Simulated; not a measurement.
**C₂H₇BrSi: single points with varied inputs**

Aim: run C₂H₇BrSi under a spread of inputs, and see what each costs and gives.

Method: the settings change from run to run; program: unnamed code, Gaussian basis.

**1. The relaxed structure**

The structure was relaxed beforehand with PBE0-D4 in a triple-zeta def2 set.

SMILES `C[SiH2]CBr`, 11 atoms, charge 0, spin multiplicity 1.

Atoms are counted from 1 here; the program's logs count them from 0.

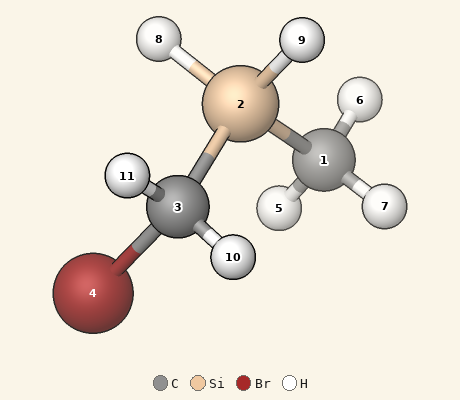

The geometry (carbon grey, silicon light orange, bromine red, hydrogen white); atoms are numbered from 1 in the order of the file.

Coordinates:

```
C    -1.1688    1.0389    0.1861
Si   -0.0060   -0.3161    0.7209
C     1.2704   -0.6867   -0.6140
Br    0.3807   -1.2655   -2.2481
H    -1.7031    0.7498   -0.7211
H    -1.9042    1.2444    0.9671
H    -0.6231    1.9635   -0.0171
H    -0.7407   -1.5729    1.0198
H     0.7510    0.0931    1.9396
H     1.8633    0.1876   -0.8815
H     1.9458   -1.4931   -0.3312
```

**2. wB97M-V/def2-mTZVP**

Options: multiplicity 3.

Input file in.yaml:

```yaml
crystal:
  periodic: [false, false, false]
  atoms:
    - {symbol: C, position_ang: [-1.168789, 1.038945, 0.186066]}
    - {symbol: Si, position_ang: [-0.006047, -0.316129, 0.720887]}
    - {symbol: C, position_ang: [1.270444, -0.686708, -0.613964]}
    - {symbol: Br, position_ang: [0.380692, -1.265489, -2.248069]}
    - {symbol: H, position_ang: [-1.703076, 0.749770, -0.721088]}
    - {symbol: H, position_ang: [-1.904212, 1.244424, 0.967150]}
    - {symbol: H, position_ang: [-0.623057, 1.963451, -0.017115]}
    - {symbol: H, position_ang: [-0.740715, -1.572876, 1.019763]}
    - {symbol: H, position_ang: [0.750978, 0.093085, 1.939619]}
    - {symbol: H, position_ang: [1.863292, 0.187644, -0.881492]}
    - {symbol: H, position_ang: [1.945791, -1.493118, -0.331156]}
basis:
  gaussian: {orbitals: def2-mTZVP}
magnetization: {spin_polarized: true, initial_magnetization: 2}
hamiltonian: {xc: {name: wB97M-V}}
output: {forces: true}
```

Launch:

```console
$ dft run in.yaml --threads 4 --pin off --events-out ev --progress --plain --max-ram 10444MiB
```

Standard output, cut to the lines that bear on the results:

```text
Functional definition: wB97M-V
  name "wB97M-V"
  cite "Mardirossian & Head-Gordon, J. Chem. Phys. 144, 214110 (2016) doi:10.1063/1.4952647"
  cite "Becke, J. Chem. Phys. 107, 8554 (1997) doi:10.1063/1.475007"
  cite "Vydrov & Van Voorhis, J. Chem. Phys. 133, 244103 (2010) doi:10.1063/1.3521275"
  # Of w^i u^j: cxij and so on, Table III.
[...]
  gx(w, u) = 1 - cx + cx01*u + cx10*w
  gss(w, u) = css00 + css04*u^4 + css10*w + css20*w^2 + css43*w^4*u^3
  gos(w, u) = cos00 + cos10*w + (cos20 + cos21*u)*w^2 + (cos60 + cos61*u)*w^6
[...]
      + integral(e_c_pw_mod_opposite_spin*gos(b97_w_opposite, b97_u_opposite)) + vv10(b, c)
1105 factors; integrals over basis functions are off by at most 1.1e-3 eV
349 factors; integrals over basis functions are off by at most 6.5e-6 eV
[...]
mean field -80101.57420862 eV, -2943.6785573697 hartree, gradient 8.8e-6 eV, S^2 2.004928; 2 other end points of the search recorded, 0 dependent functions left out
[...]
reference -80101.57425898 eV, -2943.6785592206 hartree; 35, 33 occupied and 82, 84 virtual orbitals, 1105 factors
Total energy: -80101.57425898 eV, -2943.6785592206 hartree
Atom 0 at    -1.168789     1.038945     0.186066 Å, force    -0.025072    -0.007138    -0.072754 eV/Å
Atom 1 at    -0.006047    -0.316129     0.720887 Å, force     0.566751    -0.001429     0.595807 eV/Å
Atom 2 at     1.270444    -0.686708    -0.613964 Å, force     3.062452     1.552377     4.173308 eV/Å
Atom 3 at     0.380692    -1.265489    -2.248069 Å, force    -2.835595    -1.862332    -5.184073 eV/Å
Atom 4 at    -1.703076     0.749770    -0.721088 Å, force    -0.060087     0.110171     0.019516 eV/Å
Atom 5 at    -1.904212     1.244424     0.967150 Å, force     0.013619     0.015432    -0.061002 eV/Å
Atom 6 at    -0.623057     1.963451    -0.017115 Å, force    -0.065317    -0.032133    -0.015909 eV/Å
Atom 7 at    -0.740715    -1.572876     1.019763 Å, force     0.022116     0.079513    -0.062569 eV/Å
Atom 8 at     0.750978     0.093085     1.939619 Å, force    -0.290949    -0.026182     0.051045 eV/Å
Atom 9 at     1.863292     0.187644    -0.881492 Å, force    -0.200717     0.319315     0.211089 eV/Å
Atom 10 at     1.945791    -1.493118    -0.331156 Å, force    -0.187201    -0.147592     0.345544 eV/Å
Dipole moment:     0.032090     0.157080     0.064501 e Å
```

Wall time 11 s (4 threads of Intel Xeon 6975P-C, shared host); peak memory 0.65 GiB.

Largest force 6.195 eV/Å, dipole 0.83 D, ⟨S²⟩ 2.005.

**3. HSE06/6-31G***

Options: charge -1, multiplicity 2, restricted open-shell orbitals, D3(BJ) with three-body dispersion, high accuracy.

Edit in.yaml of step 2 so:

```diff
@@ -15,5 +15,7 @@
 basis:
-  gaussian: {orbitals: def2-mTZVP}
-magnetization: {spin_polarized: true, initial_magnetization: 2}
-hamiltonian: {xc: {name: wB97M-V}}
+  gaussian: {orbitals: "6-31G*"}
+total_charge: -1
+magnetization: {spin_polarized: false, initial_magnetization: 1}
+hamiltonian: {xc: {name: HSE06}, dispersion: d3bjatm}
+accuracy: high
 output: {forces: true}
```

The command is unchanged.

Standard output, cut to the lines that bear on the results:

```text
Functional definition: HSE06
  name "HSE06"
  cite "Heyd, Scuseria & Ernzerhof, J. Chem. Phys. 118, 8207 (2003) doi:10.1063/1.1564060"
  cite "Krukau, Vydrov, Izmaylov & Scuseria, J. Chem. Phys. 125, 224106 (2006) doi:10.1063/1.2404663"
  cite "Heyd & Scuseria, J. Chem. Phys. 120, 7274 (2004) doi:10.1063/1.1668634"
  cite "Ernzerhof & Perdew, J. Chem. Phys. 109, 3313 (1998) doi:10.1063/1.476928"
  cite "Perdew, Burke & Ernzerhof, Phys. Rev. Lett. 77, 3865 (1996) doi:10.1103/PhysRevLett.77.3865"
  parent pbe
[...]
  # The whole range is PBE's own exchange, as in plane waves. The composition of these papers is wPBEh.
[...]
2141 factors; integrals over basis functions are off by at most 6.6e-9 eV
116 factors; integrals over basis functions are off by at most 1.6e-9 eV
[...]
Atom 1 at    -0.006047    -0.316129     0.720887 Å, force     1.818899    -0.445928    -0.058070 eV/Å
Atom 2 at     1.270444    -0.686708    -0.613964 Å, force     1.266690     1.402951     3.921515 eV/Å
Atom 3 at     0.380692    -1.265489    -2.248069 Å, force    -2.412686    -1.700669    -4.833104 eV/Å
Atom 4 at    -1.703076     0.749770    -0.721088 Å, force     0.003167    -0.044472    -0.141251 eV/Å
Atom 5 at    -1.904212     1.244424     0.967150 Å, force    -0.095703     0.056586     0.054847 eV/Å
Atom 6 at    -0.623057     1.963451    -0.017115 Å, force     0.047157     0.141834    -0.077679 eV/Å
Atom 7 at    -0.740715    -1.572876     1.019763 Å, force    -0.170026    -0.248260     0.137000 eV/Å
Atom 8 at     0.750978     0.093085     1.939619 Å, force    -0.468446     0.264792     0.694133 eV/Å
Atom 9 at     1.863292     0.187644    -0.881492 Å, force     0.260063     0.344900     0.149591 eV/Å
Atom 10 at     1.945791    -1.493118    -0.331156 Å, force     0.107152    -0.144197     0.193298 eV/Å
Dipole moment:    -0.087292     0.316595     0.006225 e Å
```

It took 5.5 s on 4 threads of Intel Xeon 6975P-C, shared host; peak memory 0.61 GiB.

Largest force 5.663 eV/Å.

**4. revPBE0/def2-SVP**

Options: unrestricted orbitals, density fitting with def2-universal-jkfit, a point charge of 1.00 e beside it, D4 dispersion.

Edit in.yaml of step 3 so:

```diff
@@ -15,7 +15,4 @@
 basis:
-  gaussian: {orbitals: "6-31G*"}
-total_charge: -1
-magnetization: {spin_polarized: false, initial_magnetization: 1}
-hamiltonian: {xc: {name: HSE06}, dispersion: d3bjatm}
-accuracy: high
-output: {forces: true}
+  gaussian: {orbitals: def2-SVP, fitting: {mean_field: def2-universal-jkfit}, point_charges: [{charge: 1.00, position_ang: [5.392, 0.732, -0.211]}]}
+magnetization: {spin_polarized: true, initial_magnetization: 0}
+hamiltonian: {xc: {name: revPBE0}, dispersion: d4}
```

Launched as before.

Standard output:

```text
Functional definition: revPBE0
  name "revPBE0"
  cite "Zhang & Yang, Phys. Rev. Lett. 80, 890 (1998) doi:10.1103/PhysRevLett.80.890"
  cite "Adamo & Barone, J. Chem. Phys. 110, 6158 (1999) doi:10.1063/1.478522"
  cite "Perdew, Burke & Ernzerhof, Phys. Rev. Lett. 77, 3865 (1996) doi:10.1103/PhysRevLett.77.3865"
  parameter a = 0.25
  parameter kappa = 1.245
  parameter beta = 0.06672455060314922
  exchange = (1 - a)*pbe_x(kappa = kappa, mu = beta*pi^2/3) + a*exact_x
  correlation = pbe_c(beta = beta)
670 factors; integrals over basis functions are off by at most 3.2e-1 eV
mean field evaluation 1: about -80087.1711 eV, gradient 3.5e1 eV
mean field evaluation 2: about -80084.4755 eV, gradient 4.0e1 eV
mean field evaluation 4: about -80092.9358 eV, gradient 1.7e0 eV
mean field evaluation 8: about -80092.9475 eV, gradient 9.9e-3 eV
mean field -80092.94753506 eV, -2943.3615329636 hartree, gradient 2.2e-5 eV, S^2 0.000000; 0 other end points of the search recorded, 0 dependent functions left out
reference -80092.94756928 eV, -2943.3615342215 hartree; 34, 34 occupied and 79, 79 virtual orbitals, 670 factors
Total energy: -80093.50520852 eV, -2943.3820270853 hartree
```

Wall time 0.9 s (4 threads of Intel Xeon 6975P-C, shared host); peak memory 0.3 GiB.

⟨S²⟩ 0.000.

**5. SVWN5/def2-TZVP**

This run has charge +1, multiplicity 2, restricted open-shell orbitals, the search for lower states set to off.

Edit in.yaml of step 4 so:

```diff
@@ -15,4 +15,6 @@
 basis:
-  gaussian: {orbitals: def2-SVP, fitting: {mean_field: def2-universal-jkfit}, point_charges: [{charge: 1.00, position_ang: [5.392, 0.732, -0.211]}]}
-magnetization: {spin_polarized: true, initial_magnetization: 0}
-hamiltonian: {xc: {name: revPBE0}, dispersion: d4}
+  gaussian: {orbitals: def2-TZVP}
+total_charge: 1
+magnetization: {spin_polarized: false, initial_magnetization: 1}
+hamiltonian: {xc: {name: SVWN5}}
+scf: {lower_state_search: off}
```

Launched as before.

Standard output, cut to the lines that bear on the results:

```text
Functional definition: SVWN5
  name "SVWN5"
  cite "Dirac, Proc. Camb. Phil. Soc. 26, 376 (1930) doi:10.1017/S0305004100016108"
  cite "Slater, Phys. Rev. 81, 385 (1951) doi:10.1103/PhysRev.81.385"
  cite "Vosko, Wilk & Nusair, Can. J. Phys. 58, 1200 (1980) doi:10.1139/p80-159"
[...]
1296 factors; their error is unknown
[...]
mean field -79954.78510222 eV, -2938.2841572068 hartree, gradient 2.5e-6 eV, S^2 0.750000; 0 other end points of the search recorded, 0 dependent functions left out
reference -79954.78514291 eV, -2938.2841587020 hartree; 34, 33 occupied and 155, 156 virtual orbitals, 1296 factors
Total energy: -79954.78514291 eV, -2938.2841587020 hartree
Checks for a lower state left out: stability, starts, cluster_reference, orbital_swaps, neighbouring_geometries, increment
```

Run time: 0.95 s. Hardware: 4 threads of Intel Xeon 6975P-C, shared host; peak memory 0.26 GiB.

**6. r2SCANh/aug-cc-pVTZ**

Set apart from the defaults: charge +1, multiplicity 2, restricted open-shell orbitals, coordinates scaled by 0.92.

Input file in.yaml:

```yaml
crystal:
  periodic: [false, false, false]
  atoms:
    - {symbol: C, position_ang: [-1.075286, 0.955829, 0.171181]}
    - {symbol: Si, position_ang: [-0.005564, -0.290839, 0.663216]}
    - {symbol: C, position_ang: [1.168808, -0.631771, -0.564847]}
    - {symbol: Br, position_ang: [0.350236, -1.164250, -2.068224]}
    - {symbol: H, position_ang: [-1.566830, 0.689788, -0.663401]}
    - {symbol: H, position_ang: [-1.751875, 1.144870, 0.889778]}
    - {symbol: H, position_ang: [-0.573212, 1.806375, -0.015746]}
    - {symbol: H, position_ang: [-0.681458, -1.447046, 0.938182]}
    - {symbol: H, position_ang: [0.690899, 0.085638, 1.784450]}
    - {symbol: H, position_ang: [1.714229, 0.172632, -0.810972]}
    - {symbol: H, position_ang: [1.790127, -1.373668, -0.304663]}
basis:
  gaussian: {orbitals: aug-cc-pVTZ}
total_charge: 1
magnetization: {spin_polarized: false, initial_magnetization: 1}
hamiltonian: {xc: {name: r2SCANh}}
```

Launched as before.

Standard output, cut to the lines that bear on the results:

```text
Functional definition: r2SCANh
  name "r2SCANh"
  cite "Bursch, Neugebauer, Ehlert & Grimme, J. Chem. Phys. 156, 134105 (2022) doi:10.1063/5.0086040"
  cite "Furness, Kaplan, Ning, Perdew & Sun, J. Phys. Chem. Lett. 11, 8208 (2020) doi:10.1021/acs.jpclett.0c02405"
  cite "Furness, Kaplan, Ning, Perdew & Sun, J. Phys. Chem. Lett. 11, 9248 (2020) doi:10.1021/acs.jpclett.0c03077"
  parent r2scan
[...]
1623 factors; their error is unknown
[...]
mean field -80100.58652984 eV, -2943.6422608440 hartree, gradient 8.9e-6 eV, S^2 0.750000; 9 other end points of the search recorded, 0 dependent functions left out
reference -80100.58654463 eV, -2943.6422613875 hartree; 34, 33 occupied and 328, 329 virtual orbitals, 1623 factors
Total energy: -80100.58654463 eV, -2943.6422613875 hartree
```

It took 41 s on 4 threads of Intel Xeon 6975P-C, shared host; peak memory 1.7 GiB.

(Part 1 of 2 ends here.)
